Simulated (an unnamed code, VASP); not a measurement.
# Cross-check of GaAs between VASP and the unnamed code

Aim: how closely do two programs agree when they are given the same cell, functional and k mesh? The cell comes out of the VASP series on this material, whose earlier steps may have relaxed, scaled or displaced it; both programs get it as it stands.

Main program and level: unnamed code; plane waves, with VASP 6.6.1 beside it; relaxation of cell and atoms at LDA.

## Step 1: Starting point

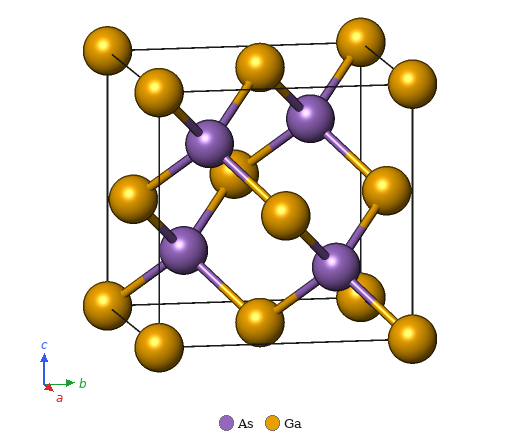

The cell as given, slightly off an axis (arsenic purple, gallium orange). This picture shows the conventional cell, with its axes. Bonds to atoms that aren't drawn are left out. Some periodic images of atoms are drawn too.

## Step 2: VASP: relaxation of cell and atoms, LDA

The relaxed volume is the usual yardstick between codes: its relative difference is about their pressure difference at one cell divided by the bulk modulus.

Lines of VASP's logs that name or quote its potential files are left out.

INCAR

```
SYSTEM = GaAs
PREC = Accurate
ENCUT = 500
EDIFF = 1E-07
NELM = 100
ISMEAR = 0
SIGMA = 0.03
LREAL = .FALSE.
ALGO = Normal
GGA = CA
NBANDS = 15
LORBIT = 11
LWAVE = .FALSE.
LCHARG = .FALSE.
KPAR = 4
IBRION = 2
NSW = 50
ISIF = 3
EDIFFG = -0.003
```

POSCAR

```
GaAs
1.0
    0.0000000000      2.8051258355      2.8051258355
    2.8051258355      0.0000000000      2.8051258355
    2.8051258355      2.8051258355      0.0000000000
As Ga
1 1
Direct
    0.7500000000      0.7500000000      0.7500000000
    0.0000000000      0.0000000000      0.0000000000
```

KPOINTS

```
Automatic mesh
0
Gamma
6 6 6
0 0 0
```

The projector-augmented-wave data sets are As and Ga_d (LDA family, release 64).

On the command line:

```console
$ mpirun -np 4 vasp_std
```

Numbers of over 12 decimals in the logs are rounded to 6 here.

Output:

```text
[banner, memory and clock lines left out]
running    4 mpi-ranks, on    1 nodes
 distrk:  each k-point on    1 cores,    4 groups
 distr:  one band on    1 cores,    1 groups

 POSCAR found type information on POSCAR AsGa
 POSCAR found :  2 types and       2 ions
 LDA part: xc-table for (Slater(with rela. corr.)+CA(PZ))
 , standard interpolation
 POSCAR, INCAR and KPOINTS ok, starting setup
 FFT: planning ... GRIDC
 FFT: planning ... GRID_SOFT
 FFT: planning ... GRID
 WAVECAR not read
 entering main loop
       N       E                     dE             d eps       ncg     rms          rms(c)
DAV:   1     0.797226627425E+02    0.79723E+02   -0.88267E+03   480   0.159E+03
DAV:   2    -0.337948430162E+01   -0.83102E+02   -0.79497E+02   536   0.310E+02
DAV:   3    -0.975238141440E+01   -0.63729E+01   -0.63471E+01   571   0.688E+01
DAV:   4    -0.985392665128E+01   -0.10155E+00   -0.10151E+00   601   0.969E+00
DAV:   5    -0.985532141055E+01   -0.13948E-02   -0.13946E-02   571   0.997E-01    0.307E+00
DAV:   6    -0.966195112192E+01    0.19337E+00   -0.23350E-01   755   0.892E+00    0.180E+00
DAV:   7    -0.961824178321E+01    0.43709E-01   -0.68689E-02   681   0.204E+00    0.526E-01
DAV:   8    -0.961497367937E+01    0.32681E-02   -0.94224E-03   606   0.112E+00    0.109E-01
DAV:   9    -0.961494601116E+01    0.27668E-04   -0.72921E-04   614   0.348E-01    0.423E-02
DAV:  10    -0.961495190396E+01   -0.58928E-05   -0.42310E-05   727   0.713E-02    0.224E-02
DAV:  11    -0.961495704559E+01   -0.51416E-05   -0.70285E-06   564   0.421E-02    0.256E-03
DAV:  12    -0.961495692240E+01    0.12318E-06   -0.52015E-07   613   0.107E-02    0.198E-03
DAV:  13    -0.961495692408E+01   -0.16780E-08   -0.74625E-08   408   0.233E-03
   1 F= -.96149569E+01 E0= -.96149569E+01  d E =-.961496E+01
 curvature:   0.00 expect dE= 0.000E+00 dE for cont linesearch  0.000E+00
 trial: gam= 0.00000 g(F)=  0.128E-45 g(S)=  0.570E-07 ort = 0.000E+00 (trialstep = 0.100E+01)
 search vector abs. value=  0.571E-07
 reached required accuracy - stopping structural energy minimisation
```

From OUTCAR (step 2):

```text
ion  position               nearest neighbor table
   1  0.750  0.750  0.750-   2 2.43   2 2.43   2 2.43   2 2.43
   2  0.000  0.000  0.000-   1 2.43   1 2.43   1 2.43   1 2.43

  LATTYP: Found a face centered cubic cell.
 ALAT       =     5.6102516710

 Subroutine GETGRP returns: Found 24 space group operations
 (whereof 24 operations were pure point group operations)

The static configuration has the point symmetry T_d .

 Found     16 irreducible k-points:

   k-points           NKPTS =     16   k-points in BZ     NKDIM =     16   number of bands    NBANDS=     15

   dimension x,y,z NGX =    30 NGY =   30 NGZ =   30
   dimension x,y,z NGXF=    60 NGYF=   60 NGZF=   60

   ENCUT  =  500.0 eV  36.75 Ry    6.06 a.u.   7.23  7.23  7.23*2*pi/ulx,y,z

   NELECT =      18.0000    total number of electrons

 k-points in reciprocal lattice and weights: Automatic mesh
   0.00000000  0.00000000  0.00000000       0.005
   0.16666667  0.00000000  0.00000000       0.037
   0.33333333  0.00000000  0.00000000       0.037
   0.50000000  0.00000000  0.00000000       0.019
   0.16666667  0.16666667  0.00000000       0.028
   0.33333333  0.16666667  0.00000000       0.111
   0.50000000  0.16666667  0.00000000       0.111
  -0.33333333  0.16666667  0.00000000       0.111
  -0.16666667  0.16666667  0.00000000       0.056
[...]
-0.33333333  0.33333333  0.16666667       0.111
  -0.33333333  0.50000000  0.16666667       0.056

 average (electrostatic) potential at core
       1 -53.5636       2 -67.3340

 E-fermi :   4.1655

 k-point     1 :       0.0000    0.0000    0.0000
  band No.  band energies     occupation
    ...
      5     -10.8671      2.00000
      6      -8.8997      2.00000
      7       4.0343      2.00000
      8       4.0343      2.00000
      9       4.0343      2.00000
     10       4.5372      0.00000
     11       7.7058      0.00000
     12       7.7058      0.00000
     13       7.7058      0.00000
     14      11.4439      0.00000
    ...

 k-point     2 :       0.1667    0.0000    0.0000
  band No.  band energies     occupation
    ...
      5     -10.8673      2.00000
      6      -8.5689      2.00000
      7       1.2550      2.00000
      8       3.6361      2.00000
      9       3.6361      2.00000
     10       5.6307      0.00000
     11       8.2695      0.00000
     12       8.2695      0.00000
     13       8.6799      0.00000
     14      12.8396      0.00000
    ...

 k-point     3 :       0.3333    0.0000    0.0000
  band No.  band energies     occupation
    ...
      5     -10.8654      2.00000
      6      -7.7106      2.00000
      7      -1.4836      2.00000
      8       3.0716      2.00000
      9       3.0716      2.00000
     10       5.1792      0.00000
     11       8.6857      0.00000
     12       8.6857      0.00000
     13      11.2366      0.00000
     14      12.6536      0.00000
    ...

  Total       -0.0008872     -0.0008872     -0.0008872     -0.0000000      0.0000000     -0.0000000
  in kB       -0.0321989     -0.0321989     -0.0321989     -0.0000000      0.0000000     -0.0000000
  external PRESSURE =      -0.0321989 kB  Pullay stress =       0.0000000 kB

  energy-cutoff  :      500.00
  volume of cell :       44.15
      direct lattice vectors                 reciprocal lattice vectors
     0.000000000  2.805125836  2.805125836    -0.178245123  0.178245123  0.178245123
     2.805125836  0.000000000  2.805125836     0.178245123 -0.178245123  0.178245123
     2.805125836  2.805125836  0.000000000     0.178245123  0.178245123 -0.178245123

 POSITION                                       TOTAL-FORCE (eV/Angst)
 -----------------------------------------------------------------------------------
      4.20769      4.20769      4.20769        -0.000000     -0.000000     -0.000000
      0.00000      0.00000      0.00000         0.000000      0.000000      0.000000
 -----------------------------------------------------------------------------------
    total drift:                                0.000001      0.000001      0.000000

  FREE ENERGIE OF THE ION-ELECTRON SYSTEM (eV)
  ---------------------------------------------------
  free  energy   TOTEN  =        -9.6149569241 eV

  energy  without entropy=       -9.6149569241  energy(sigma->0) =       -9.61495692

 reached required accuracy - stopping structural energy minimisation

 total charge
# of ion       s       p       d       tot
------------------------------------------
    1        1.212   1.617   0.032   2.862
    2        0.890   0.832   9.998  11.720
--------------------------------------------------
tot          2.103   2.448  10.030  14.582

[... 3 further parts left out ...]
```

CONTCAR:

```
GaAs
   1.00000000000000
     0.0000000000000000    2.8051258355000002    2.8051258355000002
     2.8051258355000002    0.0000000000000000    2.8051258355000002
     2.8051258355000002    2.8051258355000002    0.0000000000000000
  As              Ga
     1     1
Direct
     0.7500000000000000    0.7500000000000000    0.7500000000000000
     0.0000000000000000    0.0000000000000000    0.0000000000000000
```

## Step 3: unnamed code: relaxation of cell and atoms, LDA

The unnamed code runs on its default PAW (the set named soft_2) files.

The same cell, functional (in two slightly different forms), mesh and smearing now go to the unnamed code, which takes its cutoff from its data sets.

input.yaml

```yaml
crystal:
  lattice:
    - [0.0, 2.8051258355, 2.8051258355]
    - [2.8051258355, 0.0, 2.8051258355]
    - [2.8051258355, 2.8051258355, 0.0]
  atoms:
    - { symbol: As, position: [0.75, 0.75, 0.75] }
    - { symbol: Ga, position: [0.0, 0.0, 0.0] }
hamiltonian:
  xc: lda
  pseudopotentials: { kind: paw }
kpoints:
  mp_grid: { grid: [6, 6, 6] }
scf:
  occupations: { method: gaussian, width: 0.03 }
relax:
  f_tol: 0.01
  max_steps: 60
  cell: { stress_tol: 0.05 }
output:
  forces: true
  stress: true
```

On the command line:

```console
$ dft run input.yaml --threads 4 --pin off --max-ram 9216MiB --backend cpu --events-out ev --progress --plain --runs-dir out
```

Output:

```text
Engine: dft, aarch64-unknown-linux-gnu
Pseudopotentials: kind: paw
Pseudopotential: As, paw, valence charge 15, recommended cutoff 420 eV (normal), As.paw
Pseudopotential: Ga, paw, valence charge 13, recommended cutoff 420 eV (normal), Ga.paw
Functional definition: SPW92
  exchange = slater_x
  correlation = pw_c
Crystal: 2 atoms, lattice volume = 44.146 Å³
Basis set: ecut = 420 eV, 869 PW (Γ)
Bands: 18, of which v1, the nominal top of the filled ones, is band 14 counted from 1 (13 counted from 0)
Symmetry: 24 space group operations
Space group: F-43m (ITA 216), of the structure as read, at distance tolerance 3.5e-5 Å
k-points: 16 of 216 (time reversal used)
Non-local potential: As, projectors of the file, l = 0: 2, l = 1: 2, l = 2: 3, l = 3: 1
Non-local potential: Ga, projectors of the file, l = 0: 2, l = 1: 2, l = 2: 3, l = 3: 1
PAW form: soft (Blöchl's): semilocal exchange-correlation on the pseudo side does not see the compensation charge
PAW frozen core: As, regenerated for the run's functional, and the local potential with it (the file was generated under x = pbe(κ = 0.804, μ = 0.219515), c = pbe(β = 0.066725))
PAW frozen core: Ga, regenerated for the run's functional, and the local potential with it (the file was generated under x = pbe(κ = 0.804, μ = 0.219515), c = pbe(β = 0.066725))
PAW one-centre angular grid: As, 590 points (default); XC on 64 Gauss nodes
PAW one-centre angular grid: Ga, 590 points (default); XC on 64 Gauss nodes
Initial density: superposition of atomic densities (neutral atoms: chi_scale 0, normalization atom), corrected by the library's trained network
Initial wavefunctions: pseudopotential atomic-orbital guess
Functional: x = slater, c = lda
SCF iter   1: F=—  HF=-8481.272548 eV  |F-HF|=—  |Δ(HF+E_count)|=         —  Δρ=4.66e-3  dr2=5.61e-3  ethr=1.77e-3  ⟨swp⟩=5.9  Hψ=1338  notcnv=0
preconditioner: auto → none  [insulator: Δε(μ)=0.431 eV  Ē_g=15.577 eV  σ=0.030 eV  W_gap=1.00  n_scr=14 (ndim 8)  ℏωp=23.7 eV  f_vac=0.080  D(μ)=0.00/eV (n_scr^D=0)  ε∞_Penn≈3.3]
SCF iter   2: F=—  HF=-8481.270077 eV  |F-HF|=—  |Δ(HF+E_count)|=   2.47e-3  Δρ=2.33e-3  dr2=8.73e-4  ethr=2.00e-5  ⟨swp⟩=2.9  Hψ=680  notcnv=0
SCF iter   3: F=—  HF=-8481.270030 eV  |F-HF|=—  |Δ(HF+E_count)|=   4.74e-5  Δρ=6.01e-4  dr2=1.57e-4  ethr=3.12e-6  ⟨swp⟩=2.0  Hψ=424  notcnv=0
SCF iter   4: F=—  HF=-8481.269956 eV  |F-HF|=—  |Δ(HF+E_count)|=   7.35e-5  Δρ=2.29e-4  dr2=1.03e-5  ethr=5.60e-7  ⟨swp⟩=2.0  Hψ=430  notcnv=0
SCF iter   5: F=—  HF=-8481.269952 eV  |F-HF|=—  |Δ(HF+E_count)|=   3.94e-6  Δρ=1.50e-5  dr2=1.20e-7  ethr=3.70e-8  ⟨swp⟩=2.1  Hψ=382  notcnv=0
SCF iter   6: F=-8481.269952 eV  HF=-8481.269952 eV  |F-HF|=1.59e-9  |Δ(HF+E_count)|=   7.45e-9  Δρ=3.14e-6  dr2=2.25e-9  ethr=3.57e-10  ⟨swp⟩=4.0  Hψ=940  notcnv=0
SCF 1 converged in 6 iterations: F = -8481.269952 eV  dr2 = 2.25e-9
  greatest PAW one-centre occupation: 0.999 electrons in one spin orbital (limit 2), on the As atom at site 0 (counted from 0), in its partial waves of l = 2
relax step   1: F+E_penalty+E_count = -8481.26995224 eV  Δ(F+E_penalty+E_count) = +0.000e0 eV  max|allowed force component| = 1.295e-16 eV/Å  Δτ_max = 0.0000 Å  P = -0.318 GPa  Ω = 44.146 Å³  (6 SCF iters, dr2 threshold 1.00e-7 eV, accepted)
[...]
relax step   2: F+E_penalty+E_count = -8481.27016275 eV  Δ(F+E_penalty+E_count) = -2.105e-4 eV  max|allowed force component| = 3.180e-17 eV/Å  Δτ_max = 0.0000 Å  P = -0.062 GPa  Ω = 43.993 Å³  energy of the carried Pulay correction = +2.898e-5 eV  (3 SCF iters, dr2 threshold 2.00e-7 eV, accepted)
[...]
relax step   3: F+E_penalty+E_count = -8481.27017670 eV  Δ(F+E_penalty+E_count) = -1.396e-5 eV  max|allowed force component| = 3.412e-17 eV/Å  Δτ_max = 0.0000 Å  P = +0.001 GPa  Ω = 43.956 Å³  energy of the carried Pulay correction = +3.594e-5 eV  (4 SCF iters, dr2 threshold 9.53e-9 eV, accepted)
[...]
relax step   4: F+E_penalty+E_count = -8481.27011626 eV  Δ(F+E_penalty+E_count) = +6.044e-5 eV  max|allowed force component| = 2.718e-17 eV/Å  Δτ_max = 0.0000 Å  P = +0.001 GPa  Ω = 43.956 Å³  stress off target by 1.48e-3 GPa  SCF on the basis re-selected at this cell (its energy is not comparable with the rows above)  (5 SCF iters)
basis re-selected at this cell: Δ(F+E_penalty+E_count) = +6.044e-5 eV, ΔP = +0.001 GPa vs the last step (what re-selecting the basis moved, of the pressure what is left beyond the Pulay correction that the steps carried, after the strain that the cell walked since its last selection, with what the two solves' SCF thresholds leave and, on support functions, any second-order correction that the steps lacked; it is no m [...]
SCF converged after 5 iterations
Free energy (F): -8481.270116 eV
Harris-Foulkes:  -8481.270116 eV  (|F-HF|=3.64e-12)
Internal energy: -8481.270116 eV  (E = F + TS)
E sigma→0 (E₀):  -8481.270116 eV
Fermi energy:    8.501422 eV
--- Per-component energies (eV) ---
  E_band       = -314.567832
  E_kinetic    = 221.028898
  E_local      = -3887.210267  (includes V_loc(G=0)·N_el)
  E_nonlocal   = -238.467278
  E_hartree    = 1958.230584
  E_xc         = -148.294306
  E_vxc        = -138.882607  (∫ρ·V_xc dr)
  E_paw        = -3666.829739  (= ΣΔE_a)
  E_vpaw       = -187.497636  (= ΣTr[D̂ρ^β])
  E_aug_tail   = -0.000107  (compensation charges beyond the density's cutoff)
  E_ewald      = -2723.531611
  E_core_change = 3.803710  (= ΣΔE_core)
  E_smearing   = -0.000000  (= −TS)
  E_closure    = -0.000000  (closes the sum)
  Σ components = -8481.270116   (vs F -8481.270116, Δ=0.00e0)
--- Forces (eV/Å), atoms counted from 1 ---
  atom   1  As    -0.00000000     0.00000000    -0.00000000
  atom   2  Ga    -0.00000000    -0.00000000     0.00000000
  max |Σ_I F_I| component: 5.67e-17 eV/Å
--- Stress (GPa, compression-positive) ---
        0.001478      -0.000000      -0.000000
       -0.000000       0.001478       0.000000
       -0.000000       0.000000       0.001478
  P = ⅓ Tr σ = 0.0015 GPa (0.015 kbar)
--- Relaxed structure (3 steps of the walk, 3 accepted, 1 SCFs on fresh bases) ---
  F+E_penalty+E_count = -8481.27011626 eV   max|allowed force component| = 2.718e-17 eV/Å   (the final SCF, on the basis selected at the relaxed cell)
  cell:  # Å, volume = 43.9560 Å³
    - [0, 2.801105, 2.801105]
    - [2.801105, 0, 2.801105]
    - [2.801105, 2.801105, 0]
  atoms:
    - { symbol: As, position: [0.75, 0.75, 0.75] }
    - { symbol: Ga, position: [0, 0, 0] }
```

The job ended after 2.6 s (4 threads of Arm Neoverse N1, shared host; peak memory 0.32 GiB).

## Step 4: Differences

Known differences besides the PAW data sets themselves: the two LDA forms differ slightly; both relaxations stop at a tolerance, which leaves soft axes loose, and VASP keeps its plane-wave basis; the data sets hold 28 valence electrons in the unnamed code (default PAW (the set named soft_2) files) and 18 in VASP; the cutoff is 420 eV in the unnamed code and 500 eV in VASP; the unnamed code makes its cores anew for this functional, VASP keeps those of its LDA data sets; the unnamed code adds a Pulay correction to the stress that steers its cell, VASP none. Total energies have different zeros and are not compared.

Compared:

| quantity | unnamed code | VASP | difference |
| --- | --- | --- | --- |
| volume (Å³) | 43.96 | 44.15 | -0.43 % |
| edge a after relaxation, in the typed setting (Å) | 3.961 | 3.967 | -0.14 % |

The walks stopped with 0.00 GPa left in the unnamed code and 0.00 GPa in VASP; each walk ends within a tolerance, so the volume difference is uncertain by about these residues over the bulk modulus, most in soft cells.

## Step 5: What came out

* difference in volume (relaxation of cell and atoms, LDA): -0.43 %

The difference in volume is -0.43 % (relaxation of cell and atoms, LDA), within the 1.2 % picked in this series as the mark of a large difference, as far as the stopping tolerances let one tell. Differences of this kind measure data sets and numerical settings, not the functional's error against experiment.

[Lines on the potential files, build, host, timing and source positions are cut from VASP's logs without a mark.]

[Logs are printed without paths, hosts, clocks, repeated set-up lines and the standing remarks that a program may print on its own settings, such as how far it seeks lower states.]

[Hosts, paths, dates, database ids (printed as entryN), source tags and the programs' standing remarks are cut or masked in the printed files.]
